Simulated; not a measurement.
**Single-point calculation of V₅S₄**

- system: V₅S₄ (18 atoms in the cell)
- method: DFT PBEsol, scalar-relativistic, plane waves, PAW, no spin polarisation

The structure derives from an entry of the Crystallography Open Database. It belongs to a series of runs on one base structure; here: the crystal above the cut slid by 0.3333 of the vector 1 a1 + 1 a2 (7.815 Å). Figures and captions count atoms from 1; the log counts them from 0 in places.

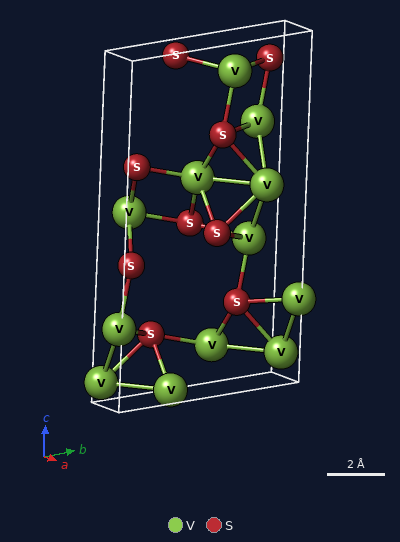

Figure 1. The structure as given in the input (ball-and-stick view of the cell of the calculation, seen slightly off an axis). An atom can appear more than once, as a periodic image.

## Input
```yaml
crystal:
  lattice:
    - [0.0, 0.0, -3.1157042455]
    - [-4.4288270666, -4.4288270666, -1.5578521228]
    - [-10.3337821945, 7.3815260719, -1.5576963375]
  atoms:
    - { symbol: V, position: [0.8824749296, 0.0016033369, 0.2334701508] }
    - { symbol: V, position: [0.2158249296, -0.1650466631, 0.7334701508] }
    - { symbol: V, position: [0.1237040647, 0.6404936124, 0.1121094691] }
    - { symbol: V, position: [0.4570540647, 0.4738436124, 0.6121094691] }
    - { symbol: V, position: [-0.2640367696, 0.6168348231, 0.9113298492] }
    - { symbol: V, position: [0.4026132304, 0.7834848231, 0.4113298492] }
    - { symbol: V, position: [0.8280340953, 0.3112445476, 0.0326905309] }
    - { symbol: V, position: [0.1613840953, 0.1445945476, 0.5326905309] }
    - { symbol: V, position: [-0.19078092, -0.19078092, 0.5724] }
    - { symbol: V, position: [0.47586908, -0.02413092, 0.0724] }
    - { symbol: S, position: [0.7599195437, 0.075177736, 0.405023679] }
    - { symbol: S, position: [0.0932695437, -0.091472264, 0.905023679] }
    - { symbol: S, position: [0.2734675738, 0.2755965368, 0.1774860641] }
    - { symbol: S, position: [0.6068175738, 0.1089465368, 0.6774860641] }
    - { symbol: S, position: [-0.1414813837, 0.543260424, 0.739776321] }
    - { symbol: S, position: [0.5251686163, 0.709910424, 0.239776321] }
    - { symbol: S, position: [0.3449705862, 0.3428416232, 0.9673139359] }
    - { symbol: S, position: [0.0116205862, 0.5094916232, 0.4673139359] }
basis:
  ecutwfc: 420
kpoints:
  mp_grid: { grid: [13, 6, 3] }
hamiltonian:
  xc: pbesol
scf:
  occupations: { method: gaussian, width: 0.15 }
output:
  forces: true
  stress: true
  eigenvalues: true
  write_density: true
  write_potential: true
  elf: true
  volumetric_format: npy
```

Machine: 2 threads of Intel Xeon @ 2.80GHz (Skylake/Cascade Lake), 24 GiB of memory available, shared host.

Command:
```bash
dft run input.yaml --threads 2 --pin off --max-ram 5120MiB --backend cpu --events-out ev --progress --plain --runs-dir out
```

## What the program printed
```
Engine: dft, x86_64-unknown-linux-gnu
Pseudopotentials: kind: paw
Pseudopotential: V, paw, valence charge 13, recommended cutoff 420 eV (normal), V.paw
Pseudopotential: S, paw, valence charge 6, recommended cutoff 420 eV (normal), S.paw
Functional definition: PBEsol
  exchange = pbesol_x
  correlation = pbesol_c
Crystal: 18 atoms, lattice volume = 244.452 Å³
Basis set: ecut = 420 eV, 4789 PW (Γ), exchange–correlation on 48×90×180 points (8 copies of the dense FFT grid, shifted against one another)
Bands: 107, of which v1, the nominal top of the filled ones, is band 89 counted from 1 (88 counted from 0)
Symmetry: 1 space group operations
Space group: P1 (ITA 1), of the structure as read, at distance tolerance 6.3e-5 Å
k-points: 118 of 234 (time reversal used)
Non-local potential: V, projectors of the file, l = 0: 3, l = 1: 2, l = 2: 3, l = 3: 1
Non-local potential: S, projectors of the file, l = 0: 2, l = 1: 2, l = 2: 2
PAW form: soft (Blöchl's): semilocal exchange-correlation on the pseudo side does not see the compensation charge
PAW frozen core: V, regenerated for the run's functional, and the local potential with it (the file was generated under x = pbe(κ = 0.804, μ = 0.2195149727645171), c = pbe(β = 0.06672455060314922))
PAW frozen core: S, regenerated for the run's functional, and the local potential with it (the file was generated under x = pbe(κ = 0.804, μ = 0.2195149727645171), c = pbe(β = 0.06672455060314922))
PAW one-centre angular grid: V, 590 points (default); XC on 64 Gauss nodes
PAW one-centre angular grid: S, 110 points (default); XC on 64 Gauss nodes
Initial density: superposition of atomic densities (neutral atoms: chi_scale 0, normalization atom), corrected by the library's trained network
Initial wavefunctions: pseudopotential atomic-orbital guess
Functional: x = pbesol(κ = 0.804, μ = 0.12345679012345678), c = pbesol(β = 0.046)
SCF iter   1: F=—  HF=-35942.810508 eV  |F-HF|=—  |Δ(HF+E_count)|=         —  Δρ=2.29e-2  dr2=3.26e0  ethr=1.77e-3  ⟨swp⟩=6.0  Hψ=45749  notcnv=0
preconditioner: auto → LDOS  [metal: Δε(μ)=0.002 eV  Ē_g=6.642 eV  σ=0.150 eV  W_gap=0.01  n_scr=78 (ndim 8)  ℏωp=23.5 eV  f_vac=0.024  D(μ)=11.77/eV (n_scr^D=108)  β→1.0]
SCF iter   2: F=—  HF=-35942.620123 eV  |F-HF|=—  |Δ(HF+E_count)|=   1.90e-1  Δρ=1.20e-2  dr2=4.83e-1  ethr=1.77e-3  ⟨swp⟩=2.7  Hψ=19470  notcnv=0  defer=810
SCF iter   3: F=—  HF=-35942.571651 eV  |F-HF|=—  |Δ(HF+E_count)|=   4.85e-2  Δρ=4.23e-3  dr2=6.91e-2  ethr=2.72e-4  ⟨swp⟩=2.0  Hψ=18304  notcnv=0  defer=810
SCF iter   4: F=—  HF=-35942.565153 eV  |F-HF|=—  |Δ(HF+E_count)|=   6.50e-3  Δρ=1.11e-3  dr2=5.59e-3  ethr=3.88e-5  ⟨swp⟩=2.0  Hψ=16119  notcnv=0  defer=809
SCF iter   5: F=—  HF=-35942.564726 eV  |F-HF|=—  |Δ(HF+E_count)|=   4.27e-4  Δρ=2.63e-4  dr2=3.29e-4  ethr=3.14e-6  ⟨swp⟩=2.0  Hψ=14007  notcnv=0  defer=809
SCF iter   6: F=—  HF=-35942.564717 eV  |F-HF|=—  |Δ(HF+E_count)|=   8.44e-6  Δρ=6.66e-5  dr2=1.54e-5  ethr=1.85e-7  ⟨swp⟩=2.0  Hψ=15335  notcnv=0  defer=809
SCF iter   7: F=—  HF=-35942.564722 eV  |F-HF|=—  |Δ(HF+E_count)|=   4.67e-6  Δρ=1.76e-5  dr2=8.13e-7  ethr=8.63e-9  ⟨swp⟩=2.0  Hψ=18143  notcnv=0  defer=809
SCF iter   8: F=-35942.564722 eV  HF=-35942.564722 eV  |F-HF|=4.44e-8  |Δ(HF+E_count)|=   2.80e-8  Δρ=5.91e-6  dr2=8.05e-8  ethr=5.62e-11  ⟨swp⟩=17.0  Hψ=94019  notcnv=0
SCF 1 converged in 8 iterations: F = -35942.564722 eV  dr2 = 8.05e-8
  greatest PAW one-centre occupation: 1.002 electrons in one spin orbital (limit 2), on the V atom at site 6 (counted from 0), in its partial waves of l = 1
```

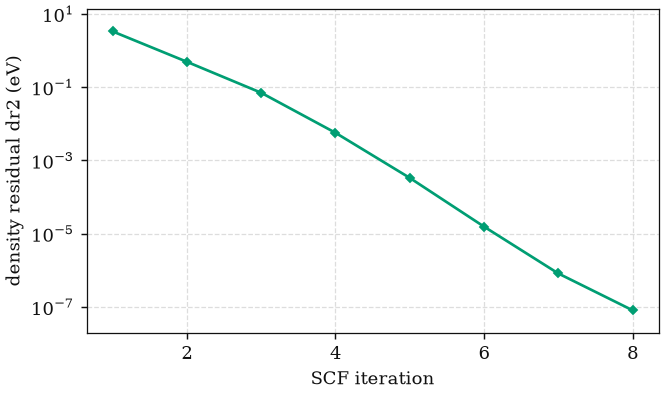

Figure 2. Convergence of the self-consistent field: density residual dr2 against the SCF iteration. The residual falls at every step.

```
SCF converged after 8 iterations
Free energy (F): -35942.564722 eV
Harris-Foulkes:  -35942.564722 eV  (|F-HF|=4.44e-8)
Internal energy: -35942.420520 eV  (E = F + TS)
E sigma→0 (E₀):  -35942.492621 eV
Entropy (-TS):   -0.144202 eV (-8.011 meV/atom)
Fermi energy:    14.692560 eV
--- Per-component energies (eV) ---
  E_band       = -1482.606906
  E_kinetic    = 4296.507483
  E_local      = -14531.020675  (includes V_loc(G=0)·N_el)
  E_nonlocal   = -199.361311
  E_hartree    = 6687.813565
  E_xc         = -2089.446537
  E_vxc        = -2381.997068  (∫ρ·V_xc dr)
  E_paw        = -15555.841773  (= ΣΔE_a)
  E_vpaw       = -2042.370805  (= ΣTr[D̂ρ^β])
  E_aug_tail   = 0.002593  (compensation charges beyond the density's cutoff)
  E_ewald      = -14553.066250
  E_core_change = 1.992385  (= ΣΔE_core)
  E_smearing   = -0.144202  (= −TS)
  E_closure    = -0.000000  (closes the sum)
  Σ components = -35942.564722   (vs F -35942.564722, Δ=0.00e0)
--- Forces (eV/Å), atoms counted from 1 ---
  atom   1  V      0.28495919     0.16942056     0.00079280
  atom   2  V      0.05142829    -0.04382559    -0.00065449
  atom   3  V      0.15914159    -0.92084785    -0.00053422
  atom   4  V      0.10094379    -0.03629222     0.00141440
  atom   5  V     -0.59076824    -2.78751736    -0.00018527
  atom   6  V     -0.01647154    -0.05736471     0.00031519
  atom   7  V     -9.20380396    11.92779529    -0.01348579
  atom   8  V     -0.04844971     0.05037872    -0.00215608
  atom   9  V     -0.01156524     0.09584889     0.00038100
  atom  10  V      2.31234448    -0.19909838    -0.00142832
  atom  11  S     -0.08278968    -0.02731129     0.00011632
  atom  12  S     -0.70921267     1.65249130     0.00053560
  atom  13  S     -1.37127381     1.45080019     0.00000381
  atom  14  S      0.06241470    -0.12763244     0.00115764
  atom  15  S     -0.10699497    -0.21328953    -0.00015001
  atom  16  S      0.26655427     0.03145442     0.00022957
  atom  17  S      8.90289363   -10.98521693     0.01426937
  atom  18  S      0.00066806     0.02001280    -0.00062216
  max |Σ_I F_I| component: 1.94e-4 eV/Å
--- Stress (GPa, compression-positive) ---
        1.410538      -3.443318       0.003632
       -3.443317       9.142283      -0.006366
        0.003632      -0.006366      27.273679
  P = ⅓ Tr σ = 12.6088 GPa (126.088 kbar)
--- Band table (eV; the first three rows and the last of 118) ---
  k-point 0: bands = ["-49.4715", "-49.4367", "-49.4154", "-49.4030", "-49.3901", "-49.3656", "-49.3004", "-49.2303", "-49.2197", "-48.4505", "-23.6848", "-23.6472", "-23.6436", "-23.6038", "-23.5545", "-23.5397", "-23.5252", "-23.4992", "-23.4892", "-23.4577", "-23.4532", "-23.4343", "-23.4211", "-23.4107", "-23.3904", "-23.3797", "-23.3657", "-23.3581", "-23.3020", "-23.2964", "-23.2408", "-23.2095", "-23.1571", "-23.1404", "-23.0757", "-23.0671", "-23.0428", "-22.9912", "-22.6006", "-22.0540", "-1.4999", "-1.0368", "-0.6420", "-0.0483", "0.0729", "0.3149", "0.4521", "0.9331", "6.6313", "6.8490", "6.9748", "7.6279", "7.6413", "8.0560", "8.1592", "8.3591", "8.9850", "9.0428", "9.6111", "9.8814", "10.1429", "10.3449", "10.3872", "10.5524", "10.8150", "10.8470", "10.9036", "10.9904", "11.1677", "11.3604", "11.8284", "12.0613", "12.2209", "12.3958", "12.5577", "12.6982", "12.8485", "12.9111", "13.1164", "13.3621", "13.4520", "13.4966", "13.5197", "13.8470", "13.9333", "14.1240", "14.2114", "14.3917", "14.5072", "14.6000", "14.7973", "14.9843", "15.0140", "15.2867", "15.3207", "15.4247", "15.6100", "15.8465", "15.9429", "15.9623", "16.0311", "16.0401", "16.1239", "16.2735", "16.3816", "16.4493", "16.5638"]
  k-point 1: bands = ["-49.4714", "-49.4368", "-49.4154", "-49.4029", "-49.3900", "-49.3657", "-49.3004", "-49.2303", "-49.2197", "-48.4505", "-23.6809", "-23.6463", "-23.6445", "-23.6171", "-23.5479", "-23.5396", "-23.5163", "-23.4992", "-23.4902", "-23.4647", "-23.4514", "-23.4351", "-23.4224", "-23.4076", "-23.3909", "-23.3787", "-23.3660", "-23.3586", "-23.3020", "-23.2954", "-23.2421", "-23.2136", "-23.1537", "-23.1403", "-23.0756", "-23.0671", "-23.0428", "-22.9912", "-22.6006", "-22.0540", "-1.4684", "-1.1416", "-0.4977", "-0.1190", "0.0847", "0.2698", "0.4738", "0.9436", "6.6953", "6.8037", "7.1107", "7.3780", "7.6925", "7.9552", "8.0079", "8.6720", "9.0390", "9.0429", "9.6357", "9.8966", "10.1226", "10.3668", "10.3909", "10.4503", "10.7800", "10.8028", "10.9369", "10.9900", "11.2088", "11.3345", "11.8312", "12.0251", "12.2220", "12.3927", "12.5205", "12.7641", "12.8371", "12.9521", "13.1282", "13.3442", "13.4761", "13.4864", "13.5213", "13.7464", "13.9726", "14.2075", "14.2482", "14.2869", "14.5706", "14.6082", "14.8366", "15.0087", "15.0119", "15.2568", "15.3105", "15.4145", "15.5987", "15.7223", "15.8947", "15.9920", "16.0511", "16.1052", "16.1191", "16.1968", "16.3569", "16.5047", "16.5484"]
  k-point 2: bands = ["-49.4693", "-49.4365", "-49.4175", "-49.4056", "-49.3882", "-49.3655", "-49.3009", "-49.2298", "-49.2196", "-48.4504", "-23.6825", "-23.6637", "-23.6464", "-23.6130", "-23.5472", "-23.5378", "-23.5092", "-23.4992", "-23.4811", "-23.4622", "-23.4530", "-23.4358", "-23.4297", "-23.4103", "-23.3840", "-23.3740", "-23.3712", "-23.3604", "-23.2921", "-23.2900", "-23.2430", "-23.2078", "-23.1552", "-23.1410", "-23.0774", "-23.0755", "-23.0451", "-22.9921", "-22.6010", "-22.0552", "-1.4555", "-0.9953", "-0.5855", "-0.1020", "0.0077", "0.2682", "0.4523", "0.8775", "6.5678", "6.9594", "7.1474", "7.5869", "7.8903", "8.0449", "8.2138", "8.3748", "8.9527", "9.0487", "9.5531", "9.8205", "9.9747", "10.2091", "10.4043", "10.5628", "10.8005", "10.8239", "10.9234", "10.9492", "11.1437", "11.3281", "11.7901", "12.0112", "12.2204", "12.4176", "12.5306", "12.7988", "12.8306", "12.9363", "13.0903", "13.2625", "13.4648", "13.5795", "13.6312", "13.8154", "13.9474", "14.1727", "14.1998", "14.4009", "14.4978", "14.6073", "14.8069", "14.9331", "14.9390", "15.2658", "15.3387", "15.4758", "15.5499", "15.5874", "15.8326", "15.9122", "15.9642", "15.9970", "16.1356", "16.2855", "16.3414", "16.4490", "16.7026"]
  k-point 117: bands = ["-49.4184", "-49.4083", "-49.3976", "-49.3844", "-49.3739", "-49.3461", "-49.3371", "-49.2586", "-49.2112", "-48.4308", "-23.7798", "-23.7711", "-23.7658", "-23.7275", "-23.6430", "-23.6315", "-23.5958", "-23.5748", "-23.5046", "-23.4873", "-23.4719", "-23.4489", "-23.4453", "-23.4193", "-23.3680", "-23.3587", "-23.3419", "-23.3307", "-23.3076", "-23.2848", "-23.2822", "-23.2566", "-23.2317", "-23.1933", "-23.1910", "-23.1303", "-23.0662", "-22.9279", "-22.5738", "-22.0464", "0.4411", "0.5058", "0.5611", "0.6233", "0.6543", "0.6872", "0.9838", "1.4158", "6.9332", "7.0422", "7.2494", "7.4344", "7.4808", "7.7859", "8.0894", "8.2134", "8.5843", "8.7248", "9.0319", "9.2088", "9.2850", "9.3734", "9.4044", "9.4796", "9.6056", "9.8275", "9.8774", "10.0258", "10.1766", "10.2665", "10.5911", "11.5606", "12.3147", "12.3577", "12.5109", "12.5681", "12.7309", "12.7651", "12.9276", "13.0376", "13.2194", "13.3579", "13.5294", "13.6244", "13.6695", "14.0056", "14.3181", "14.7635", "14.8071", "14.9042", "15.2538", "15.4757", "15.7113", "15.8479", "15.8984", "15.9248", "15.9836", "16.0412", "16.1069", "16.1750", "16.2081", "16.2829", "16.3107", "16.3520", "16.3980", "16.4981", "16.6436"]
```

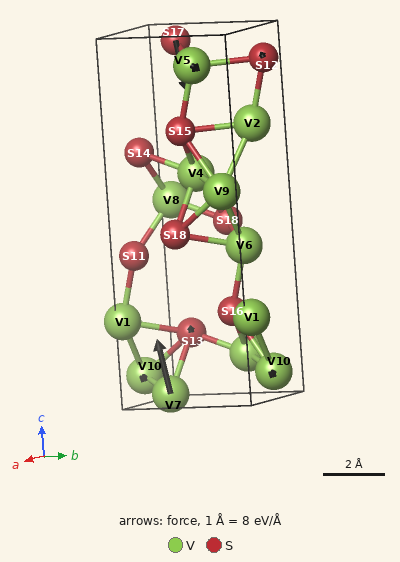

Figure 3. Forces on the atoms as black arrows (ball-and-stick view of the cell of the calculation, seen at an oblique angle; atoms are numbered from 1 in the order of the input); the smallest are left out. The largest act on V7 (15.07 eV/Å); S17 (14.14 eV/Å). The geometry is not a stationary point of this energy.

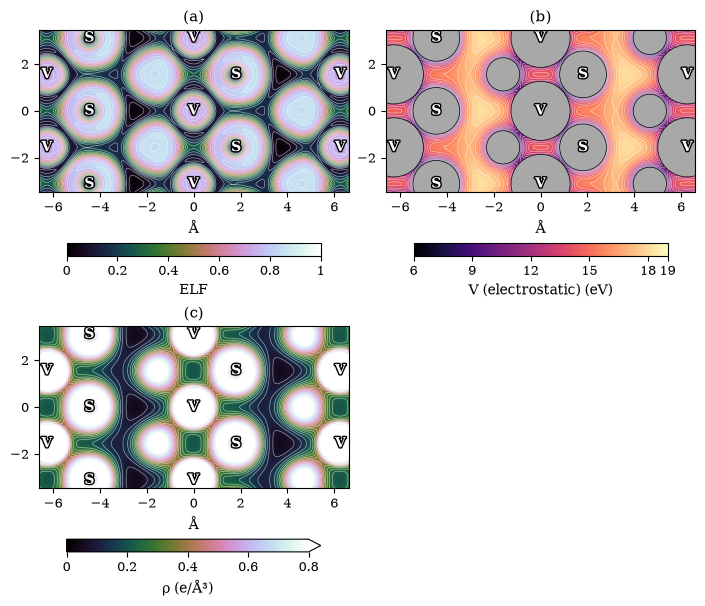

Figure 4. (a) electron localisation function; (b) electrostatic potential energy of an electron; (c) valence electron density on the (001) plane of the conventional cell. Grey discs, where drawn, cover atomic cores. Away from the nuclei the density in this plane falls to 0.05 e/Å³ at its lowest. The strong features right at V lie inside the PAW spheres (semicore, d or f shells) and say nothing about bonding. Outside the cores the potential energy rises away from the atoms and is highest about 1.9 Å from the nearest atoms; outside the discs it spans about 11 eV, and its zero is arbitrary. In a PAW calculation such maps are meaningful between the atoms, not at the nuclei.

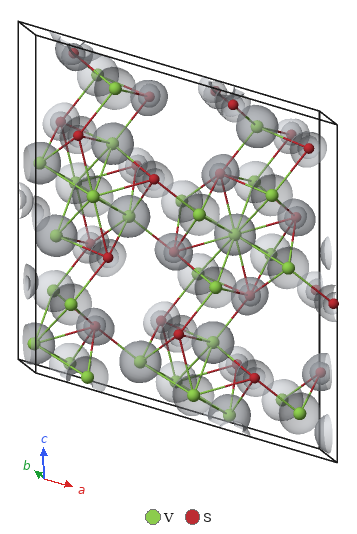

Figure 5. Isosurface of the valence electron density at 1 e/Å³ (grey), seen slightly off an axis. Sticks mark near contacts. The outline is the cell set on symmetry axes. At this value the density is joined into chains; it holds about 60 % of the electrons treated as valence (semicore included). It is pinched off along the V–V (2.25 Å) and V–V (2.60 Å) contacts. On the grid the lowest density along these lines, outside the cores, is 1.6 e/Å³ (V–S, 1.76 Å), 0.64 e/Å³ (V–V, 2.25 Å) and 0.33 e/Å³ (V–V, 2.60 Å).

## Key numbers

```csv
quantity,value
outcome,converged
space group (tolerance 0.01 Å),Cm (8)
electrons treated,178
free energy,−35942.5647 eV
Fermi energy,14.693 eV
gap on the k-point mesh,none (metallic)
pressure,12.61 GPa
largest force (length of the vector),15.066 eV/Å
wall time,3.2 min (CPU time 6.4 min)
peak memory,2.2 GiB
```

## Remarks

The run has no spin polarisation, so a magnetic state may lie lower.
